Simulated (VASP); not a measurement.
## RhPb: cell size against the level of theory

How close do the usual functionals, with and without dispersion, come to the cell of RhPb? The levels: PBEsol, LDA, PBE, r2SCAN and PBEsol + D3(BJ). The start is a cell from a database of measured crystal structures.

Program: VASP 6.6.1. Level of theory: PBEsol; plane waves and PAW (Rh_pv, Pb_d), in the first sound run; inputs show where later runs differ. Results are calculated unless marked as measured.

### 1. Starting point

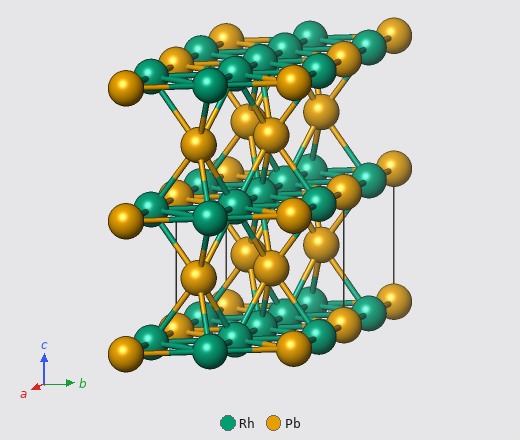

The cell as given, slightly off an axis (rhodium teal, lead orange). 2×1×2 cells are drawn. Some periodic images of atoms are drawn too.

As a file:

```cif
data_structure
_symmetry_space_group_name_H-M 'P 1'
_symmetry_Int_Tables_number 1
_cell_length_a 5.6780
_cell_length_b 5.6780
_cell_length_c 4.4280
_cell_angle_alpha 90.000
_cell_angle_beta 90.000
_cell_angle_gamma 120.000
_cell_volume 123.63
loop_
_atom_site_label
_atom_site_type_symbol
_atom_site_fract_x
_atom_site_fract_y
_atom_site_fract_z
_atom_site_occupancy
Rh1 Rh 0.50000 0.00000 0.00000 1
Rh2 Rh 0.50000 0.50000 0.00000 1
Rh3 Rh 0.00000 0.50000 0.00000 1
Pb4 Pb 0.33333 0.66667 0.50000 1
Pb5 Pb 0.66667 0.33333 0.50000 1
Pb6 Pb 0.00000 0.00000 0.00000 1
```

### 2. Relaxation with PBEsol

The start need not lie at this functional's minimum. ISIF = 3 frees volume, shape and positions, and EDIFFG sets the threshold on forces and stress at which the search stops. PBEsol restores the gradient expansion of exchange and is tuned for the cells of solids.

The input, INCAR:

```
SYSTEM = RhPb
PREC = Accurate
ENCUT = 520
EDIFF = 1E-06
NELM = 100
ISMEAR = -1
SIGMA = 0.05
LREAL = .FALSE.
ALGO = Normal
GGA = PS
NBANDS = 53
LASPH = .TRUE.
LORBIT = 11
LWAVE = .FALSE.
LCHARG = .FALSE.
KPAR = 2
IBRION = 2
NSW = 60
ISIF = 3
EDIFFG = -0.01
```

The input, POSCAR:

```
RhPb
1.0
    5.6780000000      0.0000000000      0.0000000000
   -2.8390000000      4.9172922427      0.0000000000
    0.0000000000      0.0000000000      4.4280000000
Rh Pb
3 3
Direct
    0.5000000000      0.0000000000      0.0000000000
    0.5000000000      0.5000000000      0.0000000000
    0.0000000000      0.5000000000      0.0000000000
    0.3333333333      0.6666666667      0.5000000000
    0.6666666667      0.3333333333      0.5000000000
    0.0000000000      0.0000000000      0.0000000000
```

The input, KPOINTS:

```
Automatic mesh
0
Gamma
5 5 5
0 0 0
```

The projector-augmented-wave data sets are Rh_pv and Pb_d (PBE family, release 64).

Command:

```bash
$ mpirun -np 2 vasp_std
```

Output:

```text
[banner, memory and clock lines left out]
running    2 mpi-ranks, on    1 nodes
 distrk:  each k-point on    1 cores,    2 groups
 distr:  one band on    1 cores,    1 groups

 POSCAR found type information on POSCAR RhPb
 POSCAR found :  2 types and       6 ions
|                                                                             |
|               ----> ADVICE to this user running VASP <----                  |
|                                                                             |
|     You enforced a specific xc type in the INCAR file but a different       |
|     [... a line on the potential file left out ...]
|     I HOPE YOU KNOW WHAT YOU ARE DOING!                                     |
|                                                                             |

 LDA part: xc-table for (Slater+PW92), standard interpolation
 POSCAR, INCAR and KPOINTS ok, starting setup
 FFT: planning ... GRIDC
 FFT: planning ... GRID_SOFT
 FFT: planning ... GRID
 WAVECAR not read
 entering main loop
       N       E                     dE             d eps       ncg     rms          rms(c)
DAV:   1     0.125748758711E+04    0.12575E+04   -0.45943E+04  1630   0.208E+03
DAV:   2     0.996105500756E+02   -0.11579E+04   -0.11284E+04  1590   0.630E+02
DAV:   3    -0.308357086977E+02   -0.13045E+03   -0.12368E+03  1722   0.230E+02
DAV:   4    -0.379350866001E+02   -0.70994E+01   -0.69715E+01  2036   0.538E+01
DAV:   5    -0.381722643841E+02   -0.23718E+00   -0.23699E+00  2166   0.965E+00    0.124E+01
DAV:   6    -0.371283035529E+02    0.10440E+01   -0.13461E+00  1931   0.937E+00    0.590E+00
DAV:   7    -0.368466727426E+02    0.28163E+00   -0.82863E-01  2023   0.642E+00    0.120E+00
DAV:   8    -0.368411126522E+02    0.55601E-02   -0.12560E-01  1839   0.276E+00    0.485E-01
DAV:   9    -0.368375036550E+02    0.36090E-02   -0.19160E-02  1928   0.145E+00    0.109E-01
DAV:  10    -0.368375470621E+02   -0.43407E-04   -0.24323E-03  2088   0.582E-01    0.530E-02
DAV:  11    -0.368375756231E+02   -0.28561E-04   -0.27556E-04  2030   0.114E-01    0.125E-02
DAV:  12    -0.368375798487E+02   -0.42256E-05   -0.22098E-05  1832   0.584E-02    0.770E-03
DAV:  13    -0.368375795361E+02    0.31264E-06   -0.40870E-06  1412   0.130E-02
   1 F= -.36837580E+02 E0= -.36828440E+02  d E =-.368376E+02
 curvature:   0.00 expect dE= 0.000E+00 dE for cont linesearch  0.000E+00
 trial: gam= 0.00000 g(F)=  0.341E-48 g(S)=  0.781E-02 ort = 0.000E+00 (trialstep = 0.100E+01)
 search vector abs. value=  0.781E-02
 bond charge predicted
       N       E                     dE             d eps       ncg     rms          rms(c)
DAV:   1    -0.369302346345E+02   -0.92655E-01   -0.26935E+00  1705   0.116E+01    0.186E+00
DAV:   2    -0.368672014120E+02    0.63033E-01   -0.29414E-01  1772   0.455E+00    0.864E-01
DAV:   3    -0.368476153297E+02    0.19586E-01   -0.53122E-02  2022   0.182E+00    0.461E-01
DAV:   4    -0.368408133548E+02    0.68020E-02   -0.17052E-02  2074   0.960E-01    0.910E-02
DAV:   5    -0.368408481372E+02   -0.34782E-04   -0.20940E-03  1972   0.356E-01    0.421E-02
DAV:   6    -0.368408530044E+02   -0.48672E-05   -0.17182E-04  2039   0.933E-02    0.131E-02
DAV:   7    -0.368408551903E+02   -0.21859E-05   -0.13960E-05  1803   0.222E-02    0.508E-03
DAV:   8    -0.368408554582E+02   -0.26793E-06   -0.78494E-07   889   0.771E-03
   2 F= -.36840855E+02 E0= -.36832207E+02  d E =-.327592E-02
[...]
3 F= -.36840967E+02 E0= -.36832263E+02  d E =-.338769E-02
[...]
4 F= -.36840943E+02 E0= -.36832303E+02  d E =0.237940E-04
 trial-energy change:    0.000024  1 .order    0.000009   -0.001268    0.001286
 step:   0.4732(harm=  0.4818)  dis= 0.00000  next Energy=   -36.841275 (dE=-0.308E-03)
 bond charge predicted
       N       E                     dE             d eps       ncg     rms          rms(c)
DAV:   1    -0.368515918689E+02   -0.10648E-01   -0.21535E-01  1789   0.403E+00    0.699E-01
DAV:   2    -0.368443496158E+02    0.72423E-02   -0.58474E-02  1683   0.171E+00    0.333E-01
DAV:   3    -0.368415588104E+02    0.27908E-02   -0.82406E-03  1890   0.714E-01    0.105E-01
DAV:   4    -0.368412657091E+02    0.29310E-03   -0.13691E-03  1999   0.307E-01    0.269E-02
DAV:   5    -0.368412716058E+02   -0.58967E-05   -0.18802E-04  2035   0.127E-01    0.185E-02
DAV:   6    -0.368412689504E+02    0.26554E-05   -0.26487E-05  2009   0.399E-02    0.421E-03
DAV:   7    -0.368412694412E+02   -0.49078E-06   -0.22854E-06  1166   0.126E-02
   5 F= -.36841269E+02 E0= -.36832602E+02  d E =-.302218E-03
 curvature:  -0.28 expect dE=-0.439E-06 dE for cont linesearch -0.120E-06
 trial: gam=-0.02694 g(F)=  0.255E-47 g(S)=  0.154E-05 ort = 0.255E-04 (trialstep = 0.871E+00)
 search vector abs. value=  0.129E-05
 reached required accuracy - stopping structural energy minimisation
```

Elapsed: 3.4 min, on 2 MPI ranks of AMD EPYC 7R43, shared host; peak memory 0.52 GiB; 6.5 min of CPU time.

The logs omit lines about the potential files and the build; timing stands in the text.

From OUTCAR (step 2):

```text
ion  position               nearest neighbor table
   1  0.500  0.000  0.000-   4 2.75   5 2.75   4 2.75   5 2.75   6 2.84   6 2.84   2 2.84   2 2.84
                             3 2.84   3 2.84
   2  0.500  0.500  0.000-   4 2.75   5 2.75   4 2.75   5 2.75   3 2.84   3 2.84   6 2.84   1 2.84
                             1 2.84   6 2.84
   3  0.000  0.500  0.000-   4 2.75   5 2.75   4 2.75   5 2.75   2 2.84   2 2.84   6 2.84   6 2.84
                             1 2.84   1 2.84
   4  0.333  0.667  0.500-   3 2.75   3 2.75   1 2.75   1 2.75   2 2.75   2 2.75   5 3.28   5 3.28
                             5 3.28   6 3.96   6 3.96   6 3.96   6 3.96   6 3.96   6 3.96
   5  0.667  0.333  0.500-   3 2.75   3 2.75   1 2.75   1 2.75   2 2.75   2 2.75   4 3.28   4 3.28
                             4 3.28   6 3.96   6 3.96   6 3.96   6 3.96   6 3.96   6 3.96
   6  0.000  0.000  0.000-   1 2.84   1 2.84   3 2.84   3 2.84   2 2.84   2 2.84   5 3.96   4 3.96
                             5 3.96   4 3.96   5 3.96   4 3.96   4 3.96   5 3.96   4 3.96   4 3.96

  LATTYP: Found a hexagonal cell.
 ALAT       =     5.6780000000
 C/A-ratio  =     0.7798520606

 Subroutine GETGRP returns: Found 24 space group operations
 (whereof 24 operations were pure point group operations)

The static configuration has the point symmetry D_6h.

 Found     15 irreducible k-points:

   k-points           NKPTS =     15   k-points in BZ     NKDIM =     15   number of bands    NBANDS=     53

   dimension x,y,z NGX =    42 NGY =   42 NGZ =   36
   dimension x,y,z NGXF=    84 NGYF=   84 NGZF=   72

   ENCUT  =  520.0 eV  38.22 Ry    6.18 a.u.  10.56 10.56  8.23*2*pi/ulx,y,z

   NELECT =      87.0000    total number of electrons

 k-points in reciprocal lattice and weights: Automatic mesh
   0.00000000  0.00000000  0.00000000       0.008
   0.20000000 -0.00000000  0.00000000       0.048
   0.40000000 -0.00000000  0.00000000       0.048
   0.20000000  0.20000000  0.00000000       0.048
   0.40000000  0.20000000  0.00000000       0.048
   0.00000000  0.00000000  0.20000000       0.016
   0.20000000 -0.00000000  0.20000000       0.096
   0.40000000 -0.00000000  0.20000000       0.096
   0.20000000  0.20000000  0.20000000       0.096
[...]
0.20000000  0.20000000  0.40000000       0.096
   0.40000000  0.20000000  0.40000000       0.096

 average (electrostatic) potential at core
       1 -72.5057       2 -72.5057       3 -72.5057       4 -87.8799       5 -87.8799
       6 -88.0439

 E-fermi :   9.0457

 k-point     1 :       0.0000    0.0000    0.0000
  band No.  band energies     occupation
    ...
     39       8.2119      2.00000
     40       8.2860      2.00000
     41       8.2860      2.00000
     42       8.3317      2.00000
     43       8.3317      2.00000
     44       9.1445      0.24352
     45       9.8481      0.00000
     46      11.2408      0.00000
     47      11.2408      0.00000
     48      12.1607      0.00000
    ...

 k-point     2 :       0.2000   -0.0000    0.0000
  band No.  band energies     occupation
    ...
     39       8.0603      2.00000
     40       8.2581      2.00000
     41       8.3127      2.00000
     42       8.5179      1.99995
     43       9.0936      0.55492
     44       9.8490      0.00000
     45       9.9079      0.00000
     46      11.4434      0.00000
     47      11.4732      0.00000
     48      12.2659      0.00000
    ...

 k-point     3 :       0.4000   -0.0000    0.0000
  band No.  band energies     occupation
    ...
     38       7.1650      2.00000
     39       7.6734      2.00000
     40       7.9456      2.00000
     41       8.2591      2.00000
     42       8.3042      2.00000
     43       9.9898      0.00000
     44      10.1897      0.00000
     45      10.3995      0.00000
     46      11.2071      0.00000
     47      11.8416      0.00000
    ...

  Total        0.0091886      0.0091886      0.0047554      0.0000000      0.0000000      0.0000000
  in kB        0.1193278      0.1193278      0.0617561      0.0000000      0.0000000      0.0000000
  external PRESSURE =       0.1001372 kB  Pullay stress =       0.0000000 kB

  energy-cutoff  :      520.00
  volume of cell :      123.37
      direct lattice vectors                 reciprocal lattice vectors
     5.656815742 -0.000000000  0.000000000     0.176777899  0.102062767 -0.000000000
    -2.828407871  4.898946137  0.000000000     0.000000000  0.204125535 -0.000000000
    -0.000000000  0.000000000  4.451886868    -0.000000000 -0.000000000  0.224623857

 POSITION                                       TOTAL-FORCE (eV/Angst)
 -----------------------------------------------------------------------------------
     -0.00000      4.89895      0.00000         0.000000     -0.000000      0.000000
      1.41420      2.44947      0.00000         0.000000     -0.000000      0.000000
     -1.41420      2.44947      0.00000         0.000000     -0.000000      0.000000
     -0.00000      3.26596      2.22594         0.000000     -0.000000     -0.000000
      2.82841      1.63298      2.22594        -0.000000      0.000000      0.000000
     -2.82841      4.89895      0.00000         0.000000     -0.000000      0.000000
 -----------------------------------------------------------------------------------
    total drift:                                0.000000      0.000000     -0.000000

  FREE ENERGIE OF THE ION-ELECTRON SYSTEM (eV)
  ---------------------------------------------------
  free  energy   TOTEN  =       -36.8412694412 eV

  energy  without entropy=      -36.8239355153  energy(sigma->0) =      -36.83260248

 reached required accuracy - stopping structural energy minimisation

 total charge
# of ion       s       p       d       tot
------------------------------------------
    1        0.314   6.221   7.325  13.860
    2        0.314   6.221   7.325  13.860
    3        0.314   6.221   7.325  13.860
    4        1.237   0.996   9.864  12.097
    5        1.237   0.996   9.864  12.097
    6        1.267   0.861   9.851  11.979
--------------------------------------------------
tot          4.682  21.517  51.553  77.752

[... 3 further parts left out ...]
```

This run has no spin polarisation. Its electron count is odd, so without a moment it is a metal by construction. The k-mesh is coarse for a metal. The PAW data sets were made with PBE, which is usual practice but a small mismatch for other functionals. The run keeps the 24 symmetry operations of its start, so it cannot find a distortion of lower symmetry.

The steps of the relaxation:

```
step  energy less that of the first step (eV)  largest force (eV/Å)  pressure (GPa)  volume (Å³)
   1                                   0.0000                0.0000           -0.26       123.63
   2                                  -0.0033                0.0000            0.38       123.02
   3                                  -0.0034                0.0000            0.29       123.11
   4                                  -0.0034                0.0000           -0.27       123.64
   5                                  -0.0037                0.0000            0.01       123.37
```

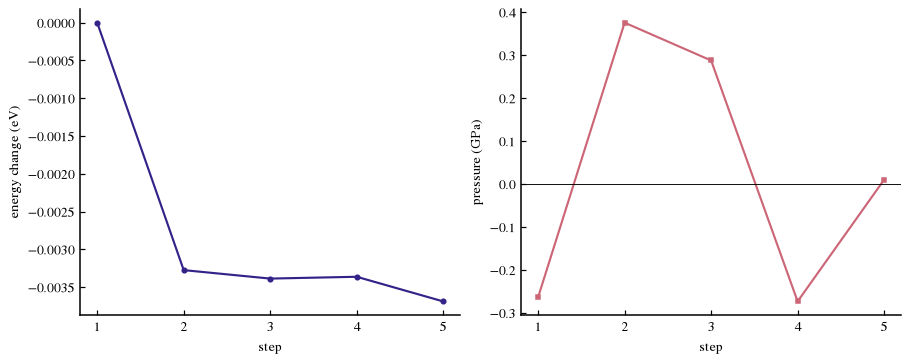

Energy and pressure along the relaxation.

```
conventional cell, symmetrised  before  after  change
                         a (Å)   5.678  5.657  -0.4 %
                         b (Å)   5.678  5.657  -0.4 %
                         c (Å)   4.428  4.452  +0.5 %
              volume (Å³/atom)   20.61  20.56  -0.2 %
```

The relaxed structure:

```xyz
6
Lattice="5.6568 0.0000 0.0000 -2.8284 4.8989 0.0000 0.0000 0.0000 4.4519" Properties=species:S:1:pos:R:3 pbc="T T T"
Rh    2.8284    0.0000    0.0000
Rh    1.4142    2.4495    0.0000
Rh   -1.4142    2.4495    0.0000
Pb    0.0000    3.2660    2.2259
Pb    2.8284    1.6330    2.2259
Pb    0.0000    0.0000    0.0000
```

Numbers from this step:

* electrons: 87
* bands: 53
* irreducible k-points: 15
* symmetry operations: 24
* free energy (TOTEN): -36.84 eV
* energy at zero smearing: -36.83 eV
* Fermi energy: 9.046 eV
* pressure: 0.01001 GPa
* metallic: yes
* SCF cycles over all ionic steps: 41

It ends with forces that vanish by symmetry and a pressure of 0.01 GPa. The volume lies -0.2 % from that of the database's start, which holds the thermal and zero-point expansion of its experiment. The conventional cell has a = 5.657 and c = 4.452 Å.

(Continued in part 2 of 3.)

[Lines on the potential files, build, host, timing and source positions are cut from VASP's logs without a mark.]

[Logs are printed without paths, hosts, clocks, repeated set-up lines and the standing remarks that a program may print on its own settings, such as how far it seeks lower states.]

[Hosts, paths, dates, database ids (printed as entryN), source tags and the programs' standing remarks are cut or masked in the printed files.]

[A measured line is paired with the nearest computed mode of its activity, which favours agreement.]

[In band tables of VASP the shares of atoms and orbitals are scaled to a sum of 1 inside the atoms' spheres.]
